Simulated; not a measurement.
# Charge state +1 of O_i (6-fold void) in SiO2 (P3_221), part 2 of 2

Aim: the structure, spin and electronic states of O_i (6-fold void) in SiO2 (P3_221) with charge +1. The model is a cell of 72 host atoms with 1 O put in.

Plane-wave PAW DFT, PBEsol; relaxation and single points of a defect supercell at fixed charge in a uniform background.

So far: The starting structure; Geometry, PBEsol.

## Step 2: Geometry, PBEsol (continued)

Level of this step: plane-wave PAW DFT, PBEsol; relaxation of all atoms of a defect supercell at fixed charge in a uniform background; PAW set soft_1.

The steps of the relaxation:

```csv
step,energy less that of the first step (eV),largest force component (eV/Å)
1,0.0000,3.9148
2,-1.6190,2.6767
3,-2.8487,0.5729
4,-2.9925,0.7596
5,-3.4639,1.6544
6,-3.9515,1.2004
7,-4.2137,0.7741
8,-4.2654,1.3264
9,-4.3524,0.4377
10,-4.3097,0.4692
11,-4.3876,0.1111
12,-4.3909,0.0949
13,-4.3937,0.0313
14,-4.3940,0.0085
```

Relaxation step 10 was tried and not accepted.

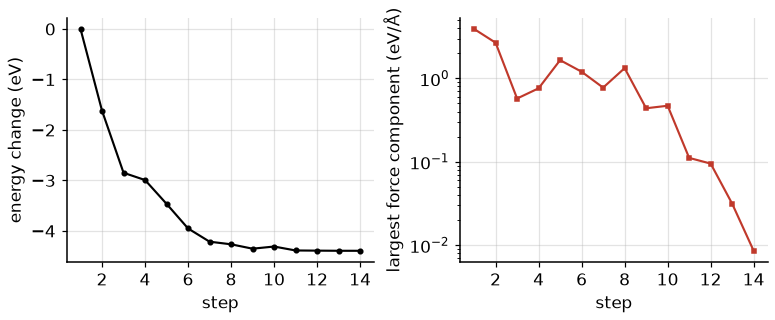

Energy and largest force along the relaxation.

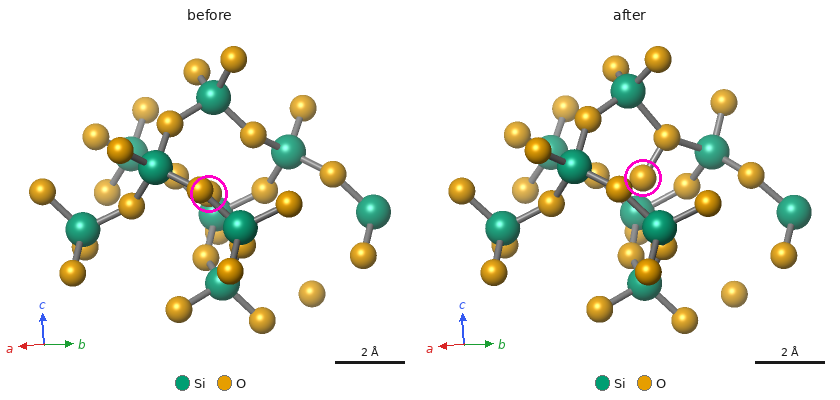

Before and after: the atoms that start within 5 Å of the centre. O73, which moves most, is ringed if it is among them. Bonds to atoms that aren't drawn are left out.

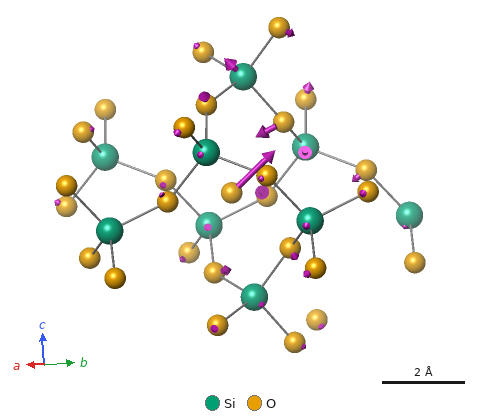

Displacements in the relaxation from the typed sites near the centre, exaggerated, the mean shift taken out; the longest in the cell stands for 0.64 Å. Bonds to atoms that aren't drawn are left out.

The atoms that moved most (Å, from the sites as typed, ahead of the random displacement, the mean shift of all atoms taken out):

```csv
atom,dx,dy,dz,length
O73,-0.171,0.454,0.423,0.643
O17,0.073,-0.258,-0.124,0.295
O7,-0.210,-0.197,0.060,0.294
Si46,0.171,-0.064,0.151,0.237
Si11,-0.186,-0.118,-0.067,0.230
O51,0.128,0.051,0.100,0.170
O15,0.054,0.071,0.126,0.154
O9,-0.115,0.070,0.018,0.136
```

The largest force component ends at 0.0085 eV/Å, within the tolerance of 0.02 eV/Å. The energy fell by 4.39 eV, counted from the randomly displaced start.

Neighbours of O73 at the end:

```csv
atom,distance (Å)
O17,1.370
O40,2.324
Si11,2.497
Si46,2.606
O23,2.621
O51,2.621
O7,2.628
Si3,2.655
O9,2.694
```

Among the atoms that came to bonding distance: O17–O73 1.37 Å (from 2.19).

## Step 3: Single point

The relaxed structure is kept and the sampling changed to a 2×2×2 shifted mesh. This run also reports how far each state near the gap is spread, and the spin density at the nuclei.

The sampling is now a 2×2×2 shifted mesh.

The input, qp1_M1.point/input.yaml:

```yaml
crystal:
  checkpoint: "../qp1_M1.relax.run"
  host: checkpoint
total_charge: 1
basis:
  ecutwfc: 420
  xc_grid: 2
hamiltonian:
  xc: pbesol
  pseudopotentials: { kind: paw, paw: { folder: soft_1 }, xc_functional: pbe }
kpoints:
  mp_grid: { grid: [2, 2, 2], shift: [0.5, 0.5, 0.5] }
magnetization:
  spin_polarized: true
  initial_magnetization: 1
  spin_locking: { lock_magnetization: hard }
scf:
  occupations: { method: fermi_dirac, width: 0.01 }
  max_iter: 100
output:
  forces: true
  eigenvalues: true
  charged_corrections:
    epsilon: [2.49, 2.49, 2.52]
    static_epsilon: [4.63, 4.63, 4.85]
    defect_position: [0.462931, 0.173328, 0.405135]
  eigenstates: { localisation: true }
  populations: true
  efg: {}
  band_densities: [{ bands: [v1, v1] }, { bands: [c1, c1] }]
  write_density: true
  write_potential: true
  volumetric_format: npy
checkpoint:
  read: "../qp1_M1.relax.run"
  write: "../qp1_M1.point.run"
  compress: false
  write_wavefunctions: false
  write_every: 100000
```

Command:

```sh
dft run input.yaml --threads 4 --pin off --max-ram 7536MiB --backend cpu --events-out ev --progress --plain --runs-dir out
```

Numbers of over 12 decimals in the logs are rounded to 6 here.

The program printed:

```text
[...]
crystal.checkpoint: the structure is that of <dir>, a `relax` run, at its step 14: its result, under pbesol at a charge of 1 e; 73 atoms read, 0 with a starting moment; crystal.structure_sha256 for this input is
[...]
Crystal: 73 atoms, lattice volume = 923.038 Å³
Basis set: ecut = 420 eV, 18049 PW (Γ), exchange–correlation on 144×144×150 points (8 copies of the dense FFT grid, shifted against one another)
Bands: 268, of which v1, the nominal top of the filled ones, is band 195 counted from 1 (194 counted from 0)
Symmetry: 1 space group operations
[...]
k-points: 4 of 8 (time reversal used)
[...]
Stability of the state it starts from, as read at its close in the collinear treatment: not read negative (Ritz values of 1 − χ₀K, real part plus size of imaginary part, from 0.99 to 1.4, by its mixing steps under no symmetry); [...]
Starting moments: Σ|m| = 1 μB on 73 of 73 sites; this step starts from the density that it was given
[...]
iter 1 solved again at ethr=3.96e-7 eV; its pass at ethr=3.10e-3 eV (dr2=1.54e-3 eV) is discarded
[...]
SCF iter   6: F=-42477.744653 eV  HF=-42477.744653 eV  |F-HF|=3.43e-9  |Δ(HF+E_count)|=   1.49e-8  Δρ=8.31e-7 (↑6.33e-7 ↓8.31e-7)  dr2=1.36e-8  dr2_m=8.72e-10  M=1.000 μB ∫|m|=1.074 μB  ethr=2.21e-11  ⟨swp⟩=8.5  Hψ=12236  notcnv=0
SCF 1 converged in 6 iterations: F = -42477.744653 eV  dr2 = 1.36e-8
[...]
SCF converged after 6 iterations
[...]
Magnetization: 1.0000 μB (195.0000 up, 194.0000 down)
Absolute magnetization: 1.0747 μB (∫|ρ↑−ρ↓|, with the PAW one-centre terms)
[...]
Per-site moments (μB) at R_I (Å): [(1.9160770157675862e-6, 0.667662), (4.4369970712932116e-5, 0.667223), (-0.000288703, 0.664239), [... 70 left out ...]
Free energy (F): -42477.744653 eV
[...]
Internal energy: -42477.744653 eV  (E = F + TS)
E sigma→0 (E₀):  -42477.744653 eV
Fermi energy:    2.936950 (↑ 5.094507, ↓ 2.935551) eV
[...]
--- Forces (eV/Å), atoms counted from 1 ---
  atom   1  Si     0.00085834    -0.00174556     0.00521276
  atom   2  Si    -0.00099907    -0.00661989     0.00233448
  atom   3  Si    -0.01331203    -0.00810023    -0.00905620
  [... 3 atoms left out ...]
  atom   7  O      0.00200510     0.00289730     0.00167294
  [... 1 atom left out ...]
  atom   9  O      0.00857352     0.00310825     0.00621225
  [... 7 atoms left out ...]
  atom  17  O      0.00171874    -0.00076087    -0.01023032
  [... 5 atoms left out ...]
  atom  23  O      0.00523030    -0.00351483     0.00331774
  [... 13 atoms left out ...]
  atom  37  Si    -0.00047612     0.00492420    -0.00060287
  [... 2 atoms left out ...]
  atom  40  O     -0.01014864    -0.00451326     0.00027024
  [... 2 atoms left out ...]
  atom  43  O     -0.00415169    -0.00043376     0.00401460
  [... 7 atoms left out ...]
  atom  51  O     -0.00065380    -0.00308133    -0.00646617
  [... 21 atoms left out ...]
  atom  73  O      0.00106532     0.01331242    -0.00001331
  max |Σ_I F_I| component: 8.25e-5 eV/Å
--- PAW observables at the nuclei: V_zz in 10²¹ V/m², potentials from the cell's mean, atoms counted from 1 ---
  [... 4 lines on atoms farther from the defect left out ...]
  atom   3  Si V_zz =    +0.834431   η = 0.4111   by run symmetry: allowed
            electrostatic potential = -1354.597725 V   contact ρ = 12817.626167 e/Å³   contact ρ_s (e/Å³): all electrons -0.011919, valence -0.012363
  [... 6 lines on atoms farther from the defect left out ...]
  atom   7  O  V_zz =    +9.276495   η = 0.3419   by run symmetry: allowed
[...]
atom   9  O  V_zz =    +9.766286   η = 0.1740   by run symmetry: allowed
[...]
atom  17  O  V_zz =   +17.618409   η = 0.6068   by run symmetry: allowed
[...]
atom  23  O  V_zz =    +9.314189   η = 0.3124   by run symmetry: allowed
[...]
atom  37  Si V_zz =    +1.098584   η = 0.7443   by run symmetry: allowed
[...]
atom  40  O  V_zz =    +8.604330   η = 0.3904   by run symmetry: allowed
[...]
atom  43  O  V_zz =    +9.323496   η = 0.1938   by run symmetry: allowed
[...]
atom  51  O  V_zz =    +9.716496   η = 0.2953   by run symmetry: allowed
[...]
atom  73  O  V_zz =   -30.672862   η = 0.8519   by run symmetry: allowed
[...]
F Makov-Payne    = n/a  (the rows are of the electrons' constant alone; dft place-levels tells what screens the charge)
[...]
--- Band table (eV; the first three rows and the last of 8) ---
[...]
[... further k-points left out ...]
--- Löwdin populations: 73 sites ---
  site symbol       q [e]    m [muB]
     0     Si      2.2912    -0.0000
     1     Si      2.2908    -0.0001
     2     Si      2.2980    -0.0031
  [... 3 atoms left out ...]
     6      O      6.7143    -0.0009
  [... 1 atom left out ...]
     8      O      6.7280     0.0108
  [... 7 atoms left out ...]
    16      O      6.2187     0.1663
  [... 5 atoms left out ...]
    22      O      6.7283     0.0327
  [... 13 atoms left out ...]
    36     Si      2.2885    -0.0016
  [... 2 atoms left out ...]
    39      O      6.6894     0.1031
  [... 2 atoms left out ...]
    42      O      6.7333     0.0008
  [... 7 atoms left out ...]
    50      O      6.7176    -0.0001
  [... 21 atoms left out ...]
    72      O      6.1065     0.6554
  spilling = 0.013594 (of n_electrons = 389.000000)
--- Band densities, each state counted as filled ---
  window                                       electrons  max residual (eV)  cut levels
  bands: [v1, v1]                    1.000000 + 1.000000             1.7e-4           0
  bands: [c1, c1]                    1.000000 + 1.000000             4.1e-4           0
```

Wall time 3.4 min (4 threads of Arm Neoverse V1, shared host); peak memory 4.8 GiB.

The column dr2 measures how far the density is from self-consistency, as an energy; F and HF (Harris–Foulkes) agree once it is small.

Under PBEsol at a 2×2×2 shifted mesh the largest force component on this structure is 0.01 eV/Å.

States next to the filling edge at the first k-point, on the run's own zero (eigenstates.tsv). The participation number counts the atoms that a state is spread over, of 73; bands count from 0.

```csv
spin,band,energy (eV),occupation,participation,largest share on,share
down,188,2.263,1.00,28.3,O73,0.10
down,189,2.287,1.00,30.9,O73,0.06
down,190,2.306,1.00,23.8,O60,0.09
down,191,2.353,1.00,33.5,O14,0.06
down,192,2.384,1.00,29.0,O59,0.08
down,193,2.400,1.00,14.2,O73,0.23
down,194,3.466,0.00,2.6,O73,0.59
down,195,8.197,0.00,3.9,O73,0.39
down,196,8.770,0.00,40.6,O17,0.07
down,197,9.339,0.00,36.0,Si46,0.07
down,198,9.543,0.00,53.9,O5,0.04
up,189,2.242,1.00,35.1,O73,0.06
up,190,2.281,1.00,32.9,O8,0.06
up,191,2.305,1.00,28.6,O24,0.07
up,192,2.348,1.00,33.3,O42,0.05
up,193,2.358,1.00,32.3,O69,0.06
up,194,2.395,1.00,31.1,O59,0.06
up,195,7.806,0.00,3.2,O73,0.43
up,196,8.735,0.00,39.1,O17,0.07
up,197,9.315,0.00,37.1,Si46,0.07
up,198,9.537,0.00,53.7,O5,0.04
up,199,9.752,0.00,54.4,O16,0.04
```

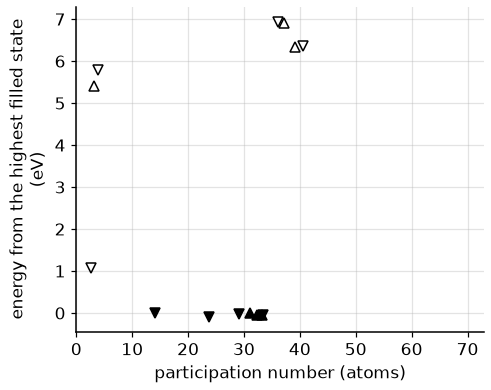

States next to the filling edge at the first k-point: energy against spread. Filled marks are occupied, open marks empty; triangles up and down are the spins.

Under PBEsol at the first k-point of a 2×2×2 shifted mesh, the highest filled state is spin down, spread over 14 of 73 atoms, and the lowest empty one, 1.07 eV above it, is spin down, spread over 3 of 73 atoms.

Valence electrons by atom (Löwdin), nearest atoms first, with the excess over far atoms of the same element, which can also hold differences between inequivalent host sites (the log counts sites from 0):

```csv
atom,distance from the centre (Å),electrons,excess
O73,0.65,6.106,-0.630
O17,1.95,6.219,-0.518
O9,2.16,6.728,-0.008
O23,2.23,6.728,-0.008
Si3,2.25,2.298,0.008
O40,2.28,6.689,-0.047
O7,2.61,6.714,-0.022
O43,2.63,6.733,-0.003
```

The largest moments in the atoms' spheres: O73 0.43, O17 0.11, O40 0.08, O23 0.03, O18 0.01, O9 0.01 μB.

Contact couplings A = (2/3) μ0 ge μB gN μN ρs / (2S h), for each element's most abundant magnetic isotope:

```csv
atom,isotope,distance from the centre (Å),contact spin density (e/Å³),A (MHz)
O40,17O,2.28,0.255,-22.9
O73,17O,0.65,0.236,-21.2
O17,17O,1.95,0.150,-13.5
O23,17O,2.23,0.149,-13.4
Si57,29Si,3.15,-0.0281,3.7
Si11,29Si,2.85,-0.0266,3.5
O18,17O,3.67,0.0337,-3.0
Si37,29Si,2.68,-0.0225,3.0
O63,17O,4.45,0.0239,-2.1
Si3,29Si,2.25,-0.0119,1.6
```

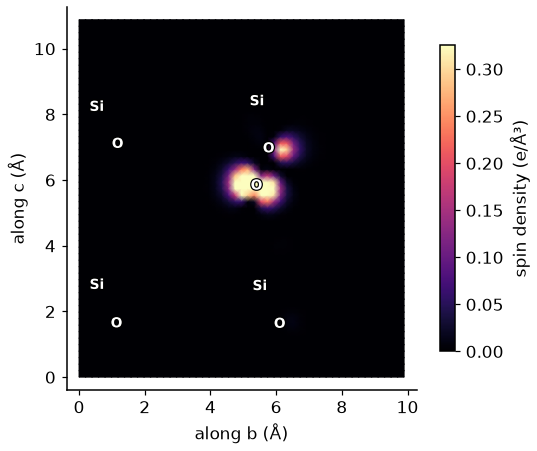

Spin density in the bc plane at fractional x = 0.463, through the centre, with atoms of O and Si within 0.45 Å of it.

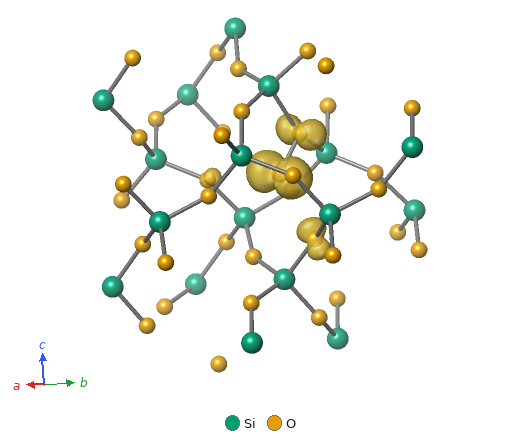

Surface of spin density = 0.06 e/Å³, which holds about 70 % of the integral of its size. Atoms within 5.5 Å of the centre are drawn. Bonds to atoms that aren't drawn are left out.

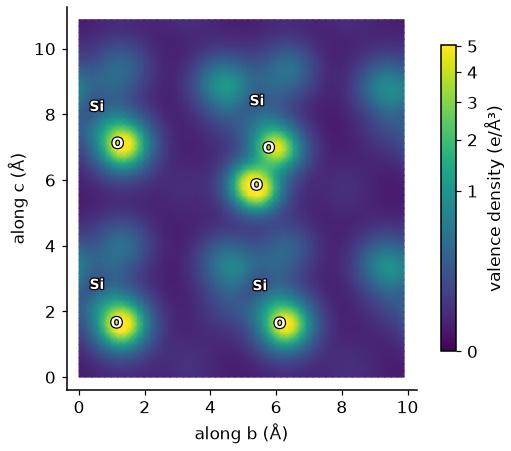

Valence density in the bc plane at fractional x = 0.463, through the centre, with atoms of O and Si within 0.45 Å of it. It is the smooth field of the valence electrons, not physical close to the nuclei. The colour scale is stretched toward low values.

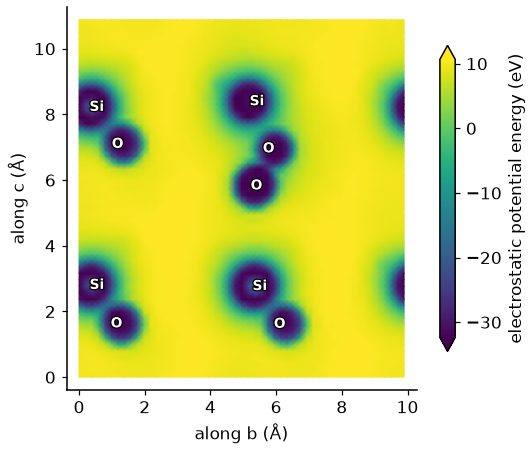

Electrostatic potential energy in the bc plane at fractional x = 0.463, through the centre, with atoms of O and Si within 0.45 Å of it. With pseudopotentials it is smooth inside the atoms' cores, unlike the true potential.

## Step 4: Outcome

| Quantity | Value |
| --- | --- |
| charge | +1 |
| total moment | 1.00 μB, locked in the input |
| energy gained in the first finished relaxation of this state as set up | 4.39 eV, from the start as set up |
| largest displacement from the places given at the start | 0.64 Å |
| neighbours of O73 | O 1.37, O 2.32, Si 2.50, Si 2.61, O 2.62, O 2.62, O 2.63, Si 2.66 Å |
| highest filled state at the first k-point | spin down, spread over 14 of 73 atoms |
| lowest empty state at the first k-point | 1.07 eV above it, spin down, spread over 3 of 73 atoms |
| largest moment in an atom's sphere | 0.43 μB on O73 |
| largest contact hyperfine coupling | -23 MHz (17O, O40) |

At charge +1 the cell relaxes by 4.39 eV from its start (a figure that depends in part on that start) in its first finished relaxation; after the last one (PBEsol) atoms stand up to 0.64 Å from the places given at the start; at the first k-point the highest filled state is spread over 14 of 73 atoms and the lowest empty one lies 1.07 eV above it. The energy fell by 4.394 eV from the randomly displaced start; against the sites as typed, O73 ends farthest off, by 0.64 Å, once the mean shift is taken out. O73 ends 0.65 Å from where it was put, so the defect's name tells the start alone. Keep in mind: PBEsol makes the gap too small and tends to spread out bound carriers.

[Logs are printed without paths, hosts, clocks, repeated set-up lines and the standing remarks that a program may print on its own settings, such as how far it seeks lower states.]

[Hosts, paths, dates, database ids (printed as entryN), source tags and the programs' standing remarks are cut or masked in the printed files.]

[A defect's name tells the site on which it was built; relaxed atoms can leave that site.]

[For some hosts the program warned that the k-mesh of the response run may be too coarse for force constants and the static dielectric constant; such warnings are not shown here.]
